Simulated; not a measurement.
# ZnNi3C (Pm-3m): a soft mode frozen in, part 2 of 2

Which phase does ZnNi3C (Pm-3m) fall into along its unstable mode, and how much energy does it gain?

DFT PBEsol, scalar-relativistic, plane waves, PAW; PAW set soft_1.

So far, highest frequency on the path or at a solved wavevector (cm⁻¹): step 2 (the dispersion) 751. Also lowest frequency on the path (cm⁻¹): step 2 -48.4.

## 5. Energy along the mode, all amplitudes (two of the runs are shown above)

An imaginary frequency means negative curvature, so the energy should fall and then rise again as anharmonic terms take over.

This step gave:

```yaml
depth_at_the_lowest_point_sampled: 0.139 meV/atom
largest_atomic_shift_at_that_point: 0.08 Å
```

Energy from the parent against largest atomic shift:

```
largest atomic shift (Å)  energy from the parent (meV/atom)
                  0.0000                                  0
                  0.0400                             -0.118
                  0.0800                             -0.139
                  0.1400                               1.22
                  0.2200                               7.57
```

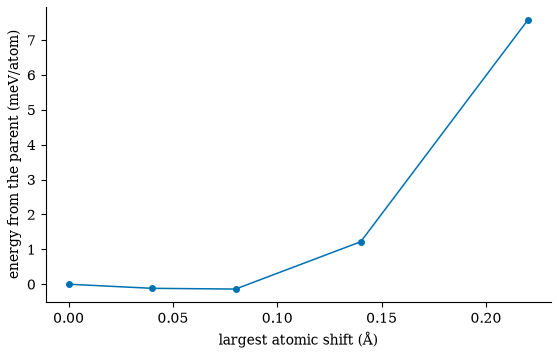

Energy from the parent, plotted against largest atomic shift.

Displacement at unit largest shift by atom:

```
atom  x (Å)  y (Å)  z (Å)  size
 Zn1   0.33   0.00   0.00  0.33
 Zn2  -0.33   0.00   0.00  0.33
 Ni3   0.00   0.00   0.00  0.00
 Ni4   0.00   0.00   0.00  0.00
 Ni5   1.00   0.00   0.00  1.00
 Ni6  -1.00   0.00   0.00  1.00
 Ni7   0.00   0.00   0.00  0.00
 Ni8   0.00   0.00   0.00  0.00
  C9   0.00   0.00   0.00  0.00
 C10   0.00   0.00   0.00  0.00
```

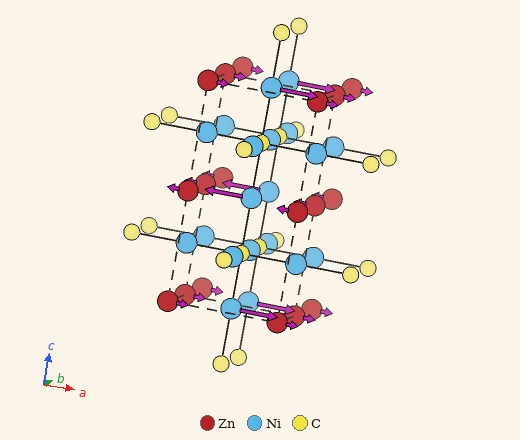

Displacement at unit largest shift as arrows, the longest 1 Å. 1×2×1 cells are drawn. Some periodic images of atoms are drawn too.

The lowest of the steps tried is at 0.08 Å, 0.139 meV/atom below the parent; the bottom of the well need not coincide with a step.

## 6. Relaxation from the frozen mode

Starting from the lowest point found, all atoms and the cell are let go, so that strain and other modes of the same symmetry can join in.

Input file input.yaml:

```yaml
crystal:
  lattice:
    - [3.7198786686, 0.0, 0.0]
    - [0.0, 3.7198786686, 0.0]
    - [0.0, 0.0, 7.4397573372]
  atoms:
    - { symbol: Zn, position: [0.0071226404, 0.0, 0.0] }
    - { symbol: Zn, position: [-0.0071226404, 0.0, 0.5] }
    - { symbol: Ni, position: [0.0, 0.5, 0.25] }
    - { symbol: Ni, position: [0.0, 0.5, 0.75] }
    - { symbol: Ni, position: [0.5215060778, 0.5, 0.0] }
    - { symbol: Ni, position: [0.4784939222, 0.5, 0.5] }
    - { symbol: Ni, position: [0.5, 0.0, 0.25] }
    - { symbol: Ni, position: [0.5, 0.0, 0.75] }
    - { symbol: C, position: [0.5, 0.5, 0.25] }
    - { symbol: C, position: [0.5, 0.5, 0.75] }
kpoints:
  mp_grid: { grid: [10, 10, 6] }
hamiltonian:
  xc: pbesol
  pseudopotentials: { kind: paw, paw: { folder: soft_1 }, xc_functional: pbe }
scf:
  occupations: { method: methfessel_paxton, width: 0.2 }
output:
  forces: true
  stress: true
  eigenvalues: true
relax:
  adjacent_minimum: "off"
  f_tol: 0.002
  max_steps: 120
  cell: { stress_tol: 0.03 }
```

Run with:

```sh
$ dft run input.yaml --threads 4 --pin off --max-ram 10240MiB --backend cpu --events-out ev --progress --plain --runs-dir out
```

Numbers of over 12 decimals in the logs are rounded to 6 here.

Output:

```text
[...]
Crystal: 10 atoms, lattice volume = 102.948 Å³
Basis set: ecut = 420 eV, 2041 PW (Γ), exchange–correlation on 50×50×100 points (8 copies of the dense FFT grid, shifted against one another)
Bands: 84, of which v1, the nominal top of the filled ones, is band 70 counted from 1 (69 counted from 0)
Symmetry: 8 space group operations
[...]
k-points: 144 of 600
[...]
SCF iter   1: F=—  HF=-41888.043797 eV  |F-HF|=—  |Δ(HF+E_count)|=         —  Δρ=7.30e-2  dr2=6.79e0  ethr=3.10e-3  ⟨swp⟩=5.1  Hψ=43653  notcnv=0  defer=17
[...]
SCF iter  11: F=-41886.027537 eV  HF=-41886.027537 eV  |F-HF|=1.80e-9  |Δ(HF+E_count)|=   1.76e-8  S|Δr|=    0.00e0  Δρ=2.81e-6  dr2=4.45e-9  ethr=7.14e-11  ⟨swp⟩=10.9  Hψ=55185  notcnv=0
SCF 1 converged in 11 iterations: F = -41886.027537 eV  dr2 = 4.45e-9
[...]
relax step   1: F+E_penalty+E_count = -41886.02753662 eV  Δ(F+E_penalty+E_count) = +0.000e0 eV  max|allowed force component| = 4.332e-2 eV/Å  Δτ_max = 0.0000 Å  P = +0.011 GPa  Ω = 102.948 Å³  (11 SCF iters, dr2 threshold 1.00e-7 eV, accepted)
Crystal: 10 atoms, lattice volume = 102.949 Å³
[...]
SCF iter   5: F=-41886.027746 eV  HF=-41886.027746 eV  |F-HF|=1.70e-8  |Δ(HF+E_count)|=   2.14e-8  S|Δr|=    0.00e0  Δρ=4.22e-6  dr2=1.17e-8  ethr=1.30e-10  ⟨swp⟩=4.7  Hψ=45224  notcnv=0
SCF 2 converged in 5 iterations: F = -41886.027746 eV  dr2 = 1.17e-8
[...]
relax step   2: F+E_penalty+E_count = -41886.02774559 eV  Δ(F+E_penalty+E_count) = -2.090e-4 eV  max|allowed force component| = 3.740e-2 eV/Å  Δτ_max = 0.0017 Å  P = +0.006 GPa  Ω = 102.949 Å³  energy of the carried Pulay correction = -1.163e-6 eV  (5 SCF iters, dr2 threshold 1.82e-7 eV, accepted)
Crystal: 10 atoms, lattice volume = 102.941 Å³
[...]
SCF iter   7: F=-41886.028323 eV  HF=-41886.028323 eV  |F-HF|=4.35e-8  |Δ(HF+E_count)|=   7.70e-8  S|Δr|=    0.00e0  Δρ=7.32e-6  dr2=3.67e-8  ethr=6.48e-11  ⟨swp⟩=5.0  Hψ=42364  notcnv=0
SCF 3 converged in 7 iterations: F = -41886.028323 eV  dr2 = 3.67e-8
relax step   3: F+E_penalty+E_count = -41886.02832297 eV  Δ(F+E_penalty+E_count) = -5.774e-4 eV  max|allowed force component| = 1.041e-2 eV/Å  Δτ_max = 0.0117 Å  P = +0.014 GPa  Ω = 102.941 Å³  energy of the carried Pulay correction = +7.245e-6 eV  (7 SCF iters, dr2 threshold 9.08e-8 eV, accepted)
[...]
relax step   4: F+E_penalty+E_count = -41886.02842475 eV  Δ(F+E_penalty+E_count) = -1.018e-4 eV  max|allowed force component| = 1.775e-3 eV/Å  Δτ_max = 0.0082 Å  P = -0.008 GPa  Ω = 102.949 Å³  energy of the carried Pulay correction = -1.742e-6 eV  (7 SCF iters, dr2 threshold 2.48e-8 eV, accepted)
[...]
relax step   5: F+E_penalty+E_count = -41886.02843853 eV  Δ(F+E_penalty+E_count) = -1.378e-5 eV  max|allowed force component| = 1.539e-4 eV/Å  Δτ_max = 0.0015 Å  P = -0.002 GPa  Ω = 102.946 Å³  energy of the carried Pulay correction = +1.361e-6 eV  (6 SCF iters, dr2 threshold 8.12e-9 eV, accepted)
[...]
SCF iter   6: F=-41886.028428 eV  HF=-41886.028428 eV  |F-HF|=5.09e-11  |Δ(HF+E_count)|=  2.91e-11  S|Δr|=    0.00e0  Δρ=1.40e-7  dr2=1.89e-11  ethr=1.00e-12  ⟨swp⟩=5.8  Hψ=46456  notcnv=0
SCF 6 converged in 6 iterations: F = -41886.028428 eV  dr2 = 1.89e-11
relax step   6: F+E_penalty+E_count = -41886.02842817 eV  Δ(F+E_penalty+E_count) = +1.036e-5 eV  max|allowed force component| = 1.603e-4 eV/Å  Δτ_max = 0.0000 Å  P = -0.002 GPa  Ω = 102.946 Å³  stress off target by 4.10e-3 GPa  SCF on the basis re-selected at this cell (its energy is not comparable with the rows above)  (6 SCF iters)
basis re-selected at this cell: Δ(F+E_penalty+E_count) = +1.036e-5 eV, ΔP = +0.000 GPa vs the last step (what re-selecting the basis moved, of the pressure what is left beyond the Pulay correction that the steps carried, after the strain that the cell walked since its last selection, with what the two solves' SCF thresholds leave and, on support functions, any second-order correction that the steps lacked; it is no m [...]
SCF converged after 6 iterations
[...]
Free energy (F): -41886.028428 eV
[...]
Internal energy: -41886.013848 eV  (E = F + TS)
E sigma→0 (E₀):  -41886.024783 eV
Entropy (-TS):   -0.014580 eV (-1.458 meV/atom)
Fermi energy:    16.027553 eV
[...]
--- Forces (eV/Å), atoms counted from 1 ---
  atom   1  Zn    -0.00016032     0.00000000     0.00000000
  atom   2  Zn     0.00016032     0.00000000     0.00000000
  atom   3  Ni     0.00000000     0.00000000     0.00000000
  atom   4  Ni     0.00000000     0.00000000     0.00000000
  atom   5  Ni     0.00011270     0.00000000     0.00000000
  atom   6  Ni    -0.00011270     0.00000000     0.00000000
  atom   7  Ni     0.00000000     0.00000000    -0.00000000
  atom   8  Ni     0.00000000     0.00000000     0.00000000
  atom   9  C      0.00000000    -0.00000000     0.00000000
  atom  10  C      0.00000000     0.00000000     0.00000000
  max |Σ_I F_I| component: 2.52e-29 eV/Å
--- Stress (GPa, compression-positive) ---
       -0.004098       0.000000       0.000000
        0.000000       0.001191       0.000000
        0.000000       0.000000      -0.002447
  P = ⅓ Tr σ = -0.0018 GPa (-0.018 kbar)
--- Band table (eV; the first three rows and the last of 144) ---
  k-point 0: bands = [... 66 lower, 15.2473, 15.2475, 15.2486, 15.5570, 16.2076, 16.2274, 18.9323, 19.2313, ... 10 higher]
  k-point 1: bands = [... 66 lower, 15.2481, 15.2966, 15.2986, 15.5301, 16.1313, 16.1500, 18.9444, 19.2099, ... 10 higher]
  k-point 2: bands = [... 66 lower, 15.2479, 15.4504, 15.4508, 15.4518, 15.9328, 15.9467, 18.9883, 19.1493, ... 10 higher]
  k-point 143: bands = [... 66 lower, 15.4644, 15.4644, 15.8041, 15.8041, 15.8059, 15.8059, 17.4651, 17.4651, ... 10 higher]
--- Relaxed structure (5 steps of the walk, 5 accepted, 1 SCFs on fresh bases) ---
  F+E_penalty+E_count = -41886.02842817 eV   max|allowed force component| = 1.603e-4 eV/Å   (the final SCF, on the basis selected at the relaxed cell)
  cell:  # Å, volume = 102.9463 Å³
    - [3.721287, 0.0, 0.0]
    - [0.0, 3.720578, 0.0]
    - [0.0, 0.0, 7.435448]
  atoms:
    - { symbol: Zn, position: [0.00565812, 0.0, 0] }
    - { symbol: Zn, position: [-0.00565812, 0.0, 0.5] }
    - { symbol: Ni, position: [0, 0.5, 0.25] }
    - { symbol: Ni, position: [0, 0.5, 0.75] }
    - { symbol: Ni, position: [0.515302, 0.5, 0] }
    - { symbol: Ni, position: [0.484698, 0.5, 0.5] }
    - { symbol: Ni, position: [0.5, 0.0, 0.25] }
    - { symbol: Ni, position: [0.5, 0.0, 0.75] }
    - { symbol: C, position: [0.5, 0.5, 0.25] }
    - { symbol: C, position: [0.5, 0.5, 0.75] }
```

The job ended after 1.7 min (4 threads of Intel Xeon Platinum 8375C at 2.90GHz (Ice Lake), shared host; peak memory 1.2 GiB; 6.7 min of CPU time).

Step by step:

```
step  energy less that of the first step (eV)  largest force component (eV/Å)  pressure (GPa)  volume (Å³)
   1                                   0.0000                          0.0433            0.01       102.95
   2                                  -0.0002                          0.0374            0.01       102.95
   3                                  -0.0008                          0.0104            0.01       102.94
   4                                  -0.0009                          0.0018           -0.01       102.95
   5                                  -0.0009                          0.0002            0.00       102.95
  6*                                  -0.0009                          0.0002            0.00       102.95
```

Relaxation steps marked * repeat the geometry before them on a plane-wave basis chosen anew for their cell, so energy and pressure can jump there.

The run keeps the 8 symmetry operations that it works with, so distortions that break them were not tested.

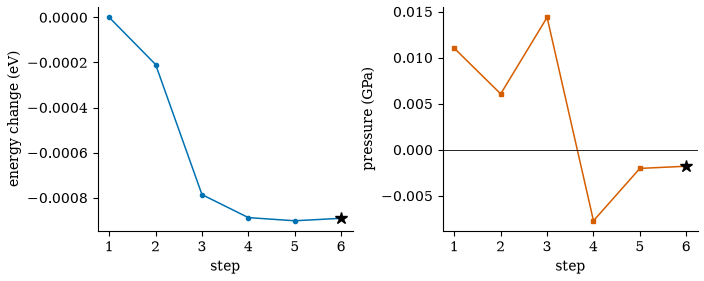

Energy and pressure along the relaxation. Stars mark steps on a basis chosen anew.

```
     cell as run  before  after  change
           a (Å)   3.720  3.721  +0.0 %
           b (Å)   3.720  3.721  +0.0 %
           c (Å)   7.440  7.435  -0.1 %
volume (Å³/atom)   10.29  10.29  -0.0 %
```

The atoms that moved most (Å, as changes of fractional coordinates times the final cell):

```
atom      dx     dy     dz  length
 Ni6   0.023  0.000  0.000   0.023
 Ni5  -0.023  0.000  0.000   0.023
 Zn1  -0.005  0.000  0.000   0.005
 Zn2   0.005  0.000  0.000   0.005
```

This step gave:

```
pressure : -0.001785 GPa
```

The distorted start has space group Pmma; the relaxation ends in Pmma.

## 7. The new phase in its own primitive cell

The relaxed structure is symmetrised, reduced to its primitive cell and relaxed tightly, as its phonons need.

input.yaml, the sections that differ from step 6:

```yaml
crystal:
  lattice:
    - [7.4354481966, 0.0, 0.0]
    - [0.0, 3.7205783462, 0.0]
    - [0.0, 0.0, 3.7212867814]
  atoms:
    - { symbol: Zn, position: [0.75, 0.0, 0.9943418751] }
    - { symbol: Zn, position: [0.25, 0.0, 0.0056581249] }
    - { symbol: Ni, position: [0.5, 0.5, 0.0] }
    - { symbol: Ni, position: [0.0, 0.5, 0.0] }
    - { symbol: Ni, position: [0.75, 0.5, 0.4846982511] }
    - { symbol: Ni, position: [0.25, 0.5, 0.5153017489] }
    - { symbol: Ni, position: [0.5, 0.0, 0.5] }
    - { symbol: Ni, position: [0.0, 0.0, 0.5] }
    - { symbol: C, position: [0.5, 0.5, 0.5] }
    - { symbol: C, position: [0.0, 0.5, 0.5] }
kpoints:
  mp_grid: { grid: [6, 10, 10] }
relax:
  adjacent_minimum: "off"
  f_tol: 0.001
  max_steps: 60
  cell: { stress_tol: 0.01 }
# hamiltonian, scf, output: as in step 6
```

Output:

```text
[...]
Crystal: 10 atoms, lattice volume = 102.946 Å³
Basis set: ecut = 420 eV, 2041 PW (Γ), exchange–correlation on 100×50×50 points (8 copies of the dense FFT grid, shifted against one another)
Bands: 84, of which v1, the nominal top of the filled ones, is band 70 counted from 1 (69 counted from 0)
Symmetry: 8 space group operations
[...]
k-points: 144 of 600
[...]
- { symbol: Zn, position: [0.25, 0.0, 0.0056581249] }
    - { symbol: Ni, position: [0.5, 0.5, 0.0] }
    - { symbol: Ni, position: [0.0, 0.5, 0.0] }
    - { symbol: Ni, position: [0.750000, 0.5, 0.484698] }
    - { symbol: Ni, position: [0.25, 0.5, 0.5153017489] }
    - { symbol: Ni, position: [0.5, 0.0, 0.5] }
    - { symbol: Ni, position: [0.0, 0.0, 0.5] }
    - { symbol: C, position: [0.5, 0.5, 0.5] }
    - { symbol: C, position: [0.0, 0.5, 0.5] }
[key lines of the parts left out:]
SCF converged after 7 iterations
Free energy (F): -41886.028428 eV
Fermi energy:    16.027554 eV
P = ⅓ Tr σ = -0.0018 GPa (-0.018 kbar)
```

Elapsed: 40 s, on 4 threads; peak memory 1.2 GiB.

Little changed from the start: no atom moved by 0.005 Å and no cell edge by 0.1 %.

This step gave:

```
pressure : -0.001789 GPa
```

The largest force component left is 0.16 meV/Å and the pressure is -0.002 GPa, within the tolerances set. The cell now holds 10.29 Å³/atom.

## 8. Modes of the new phase, k-mesh 6×10×10

A relaxed structure may still be a saddle point, so its zone-centre modes are computed. No field response is asked, since the mesh shows no gap.

input.yaml: that of step 7 with these lines changed.

```diff
@@ -24,9 +24,4 @@
 output:
-  forces: true
-  stress: true
   eigenvalues: true
-relax:
-  adjacent_minimum: "off"
-  f_tol: 0.001
-  max_steps: 60
-  cell: { stress_tol: 0.01 }
+phonons:
+  method: dfpt
```

Output:

```text
zone centre: on kpoints.mp_grid the ground state, and the responses unless they are solved on pairs of k-points, stand on 192 of the mesh's 600 k-points, reduced under 2 symmetry operations, with k and −k counted as one. Each operation leaves every solved displacement unchanged or reverses it
Engine: dft, x86_64-unknown-linux-gnu
Pseudopotentials: kind: paw
Pseudopotential: Zn, paw, valence charge 12, recommended cutoff 420 eV (normal), soft_1/Zn.paw
Pseudopotential: Ni, paw, valence charge 18, recommended cutoff 420 eV (normal), soft_1/Ni.paw
Pseudopotential: C, paw, valence charge 4, recommended cutoff 420 eV (normal), soft_1/C.paw
Functional definition: PBEsol
  exchange = pbesol_x
  correlation = pbesol_c
Crystal: 10 atoms, lattice volume = 102.946 Å³
Basis set: ecut = 420 eV, 2041 PW (Γ), exchange–correlation on 100×50×50 points (8 copies of the dense FFT grid, shifted against one another)
Bands: 84, of which v1, the nominal top of the filled ones, is band 70 counted from 1 (69 counted from 0)
Symmetry: 8 space group operations
k-points: 192 of 600 (irreducible under 2 space group operations, time reversal used)
Non-local potential: Zn, projectors of the file, l = 0: 2, l = 1: 2, l = 2: 3, l = 3: 1
Non-local potential: Ni, projectors of the file, l = 0: 3, l = 1: 2, l = 2: 3, l = 3: 1
Non-local potential: C, projectors of the file, l = 0: 2, l = 1: 2, l = 2: 1
PAW form: soft (Blöchl's): semilocal exchange-correlation on the pseudo side does not see the compensation charge
PAW frozen core: Zn, regenerated for the run's functional, and the local potential with it (the file was generated under x = pbe(κ = 0.804, μ = 0.219515), c = pbe(β = 0.066725))
PAW frozen core: Ni, regenerated for the run's functional, and the local potential with it (the file was generated under x = pbe(κ = 0.804, μ = 0.219515), c = pbe(β = 0.066725))
PAW frozen core: C, regenerated for the run's functional, and the local potential with it (the file was generated under x = pbe(κ = 0.804, μ = 0.219515), c = pbe(β = 0.066725))
PAW one-centre angular grid: Zn, 590 points (default); XC on 64 Gauss nodes
PAW one-centre angular grid: Ni, 590 points (default); XC on 64 Gauss nodes
PAW one-centre angular grid: C, 110 points (default); XC on 64 Gauss nodes
Initial density: superposition of atomic densities (chi_scale 0.1, normalization cell, long waves kept (reshape's long-wave potential 0.01 eV rms))
Initial wavefunctions: pseudopotential atomic-orbital guess
Functional: x = pbesol(κ = 0.804, μ = 0.123457), c = pbesol(β = 0.046)
SCF iter   1: F=—  HF=-41888.045462 eV  |F-HF|=—  |Δ(HF+E_count)|=         —  Δρ=7.30e-2  dr2=6.80e0  ethr=3.10e-3  ⟨swp⟩=5.1  Hψ=58255  notcnv=0  defer=35
preconditioner: auto → Kerker (q_TF=auto, 2.872 Å⁻¹)  [metal: Δε(μ)=0.002 eV  Ē_g=8.721 eV  σ=0.200 eV  W_gap=0.01  n_scr=38 (ndim 8)  ℏωp=35.1 eV  f_vac=0.000  D(μ)=10.66/eV (n_scr^D=150)]
SCF iter   2: F=—  HF=-41886.788440 eV  |F-HF|=—  |Δ(HF+E_count)|=    1.26e0  S|Δr|=    0.00e0  Δρ=3.47e-2  dr2=2.24e0  ethr=3.10e-3  ⟨swp⟩=2.6  Hψ=20800  notcnv=0  defer=960
SCF iter   3: F=—  HF=-41886.200443 eV  |F-HF|=—  |Δ(HF+E_count)|=   5.88e-1  S|Δr|=    0.00e0  Δρ=1.75e-2  dr2=6.47e-1  ethr=1.60e-3  ⟨swp⟩=2.1  Hψ=28058  notcnv=0  defer=921
SCF iter   4: F=—  HF=-41886.036193 eV  |F-HF|=—  |Δ(HF+E_count)|=   1.64e-1  S|Δr|=    0.00e0  Δρ=7.55e-3  dr2=5.16e-2  ethr=4.62e-4  ⟨swp⟩=2.0  Hψ=25088  notcnv=0  defer=921
SCF iter   5: F=—  HF=-41886.031064 eV  |F-HF|=—  |Δ(HF+E_count)|=   5.13e-3  S|Δr|=    0.00e0  Δρ=4.12e-3  dr2=9.53e-3  ethr=3.69e-5  ⟨swp⟩=2.1  Hψ=24300  notcnv=0  defer=892
SCF iter   6: F=—  HF=-41886.028845 eV  |F-HF|=—  |Δ(HF+E_count)|=   2.22e-3  S|Δr|=    0.00e0  Δρ=1.58e-3  dr2=1.25e-3  ethr=6.81e-6  ⟨swp⟩=2.0  Hψ=23733  notcnv=0  defer=892
SCF iter   7: F=—  HF=-41886.028389 eV  |F-HF|=—  |Δ(HF+E_count)|=   4.56e-4  S|Δr|=    0.00e0  Δρ=2.85e-4  dr2=5.22e-5  ethr=8.93e-7  ⟨swp⟩=2.0  Hψ=23627  notcnv=0  defer=892
SCF iter   8: F=—  HF=-41886.028407 eV  |F-HF|=—  |Δ(HF+E_count)|=   1.81e-5  S|Δr|=    0.00e0  Δρ=9.79e-5  dr2=8.50e-6  ethr=3.73e-8  ⟨swp⟩=2.3  Hψ=25382  notcnv=0  defer=892
SCF iter   9: F=—  HF=-41886.028428 eV  |F-HF|=—  |Δ(HF+E_count)|=   2.16e-5  S|Δr|=    0.00e0  Δρ=2.88e-5  dr2=5.56e-7  ethr=6.07e-9  ⟨swp⟩=2.2  Hψ=21842  notcnv=0  defer=892
SCF iter  10: F=—  HF=-41886.028428 eV  |F-HF|=—  |Δ(HF+E_count)|=   1.01e-7  S|Δr|=    0.00e0  Δρ=1.68e-5  dr2=1.74e-7  ethr=3.97e-10  ⟨swp⟩=2.0  Hψ=25184  notcnv=0  defer=892
SCF iter  11: F=—  HF=-41886.028428 eV  |F-HF|=—  |Δ(HF+E_count)|=   1.39e-8  S|Δr|=    0.00e0  Δρ=2.85e-6  dr2=4.62e-9  ethr=1.25e-10  ⟨swp⟩=2.3  Hψ=23634  notcnv=0  defer=892
SCF iter  12: F=—  HF=-41886.028428 eV  |F-HF|=—  |Δ(HF+E_count)|=   2.28e-9  S|Δr|=    0.00e0  Δρ=1.83e-6  dr2=2.15e-9  ethr=3.30e-12  ⟨swp⟩=2.0  Hψ=23820  notcnv=0  defer=892
SCF iter  13: F=—  HF=-41886.028428 eV  |F-HF|=—  |Δ(HF+E_count)|=  4.37e-10  S|Δr|=    0.00e0  Δρ=3.48e-7  dr2=1.16e-10  ethr=1.53e-12  ⟨swp⟩=2.3  Hψ=21353  notcnv=0  defer=892
SCF iter  14: F=—  HF=-41886.028428 eV  |F-HF|=—  |Δ(HF+E_count)|=  6.55e-11  S|Δr|=    0.00e0  Δρ=1.56e-7  dr2=1.93e-11  ethr=1.00e-12  ⟨swp⟩=1.0  Hψ=15216  notcnv=0  defer=892
SCF iter  15: F=-41886.028428 eV  HF=-41886.028428 eV  |F-HF|=1.46e-11  |Δ(HF+E_count)|=  7.28e-12  S|Δr|=    0.00e0  Δρ=7.81e-8  dr2=3.17e-12  ethr=1.00e-12  ⟨swp⟩=12.7  Hψ=93089  notcnv=0
SCF 1 converged in 15 iterations: F = -41886.028428 eV  dr2 = 3.17e-12
[...]
DFPT response loops at Γ: preconditioner auto → Kerker (q_TF=auto, 2.872 Å⁻¹) (partly filled bands, converged f_vac=0.000); β = 1.00, the filter's whole step (`scf.mixing.beta` (0.50) is not read by the response loops under this deck's `scf.mixing.preconditioner`; to damp them name `kerker` or `kerker_dos`, under which they read `scf.mixing.beta`, and type it under 1.00, their step now; both keys bind the ground state too); Broyden in place of MSR1
```

Wall time 18 min (4 threads); peak memory 5.1 GiB.

The run was cut off at the time limit after its SCF cycle had converged; no result of it is taken.

The program's message: “Warning:”

## 9. Outcome

- unstable mode of the parent: q = (0, 0, -0.5), 48i cm⁻¹
- depth at the lowest point sampled: 0.139 meV/atom
- largest atomic shift at that point: 0.08 Å
- space group reached (within 0.01 Å): Pmma
- energy gained over the parent (first relaxation, on the mesh of the frozen mode): 0.181 meV/atom
- volume per atom, phase reached: 10.3 Å³

What this shows: Along this mode the structure falls into Pmma, 0.181 meV/atom below the parent. At the parent's cell the well is 0.139 meV/atom deep on the steps tried, with its lowest point at a shift of 0.08 Å. Relaxing atoms and cell changes the gain by +0.04 meV/atom against the lowest step (energies at zero smearing). The modes of the phase reached were not computed on this path. How so shallow a well moves with the k mesh was not tested. Of the 3 patterns followed to their end from this parent, this one ends 0.108 meV/atom above the lowest, Cmcm. Another end point lies within 1 meV/atom; how such a difference moves with mesh and cutoff was not tested. Each path keeps the symmetry of its pattern, so a lower phase may lie along a pattern not tried. The q mesh stands for a supercell only 7.4 Å across, so branches between the solved wavevectors are rough. With no gap, or one that is small against the smearing, the frequencies hang on the k mesh and the smearing, most of all near Kohn anomalies. The phonon runs are without spin polarisation, although Ni often carries a moment. The PAW files were made for PBE and serve the other functionals too.

[Logs are printed without paths, hosts, clocks, repeated set-up lines and the standing remarks that a program may print on its own settings, such as how far it seeks lower states.]

[Hosts, paths, dates, database ids (printed as entryN), source tags and the programs' standing remarks are cut or masked in the printed files.]
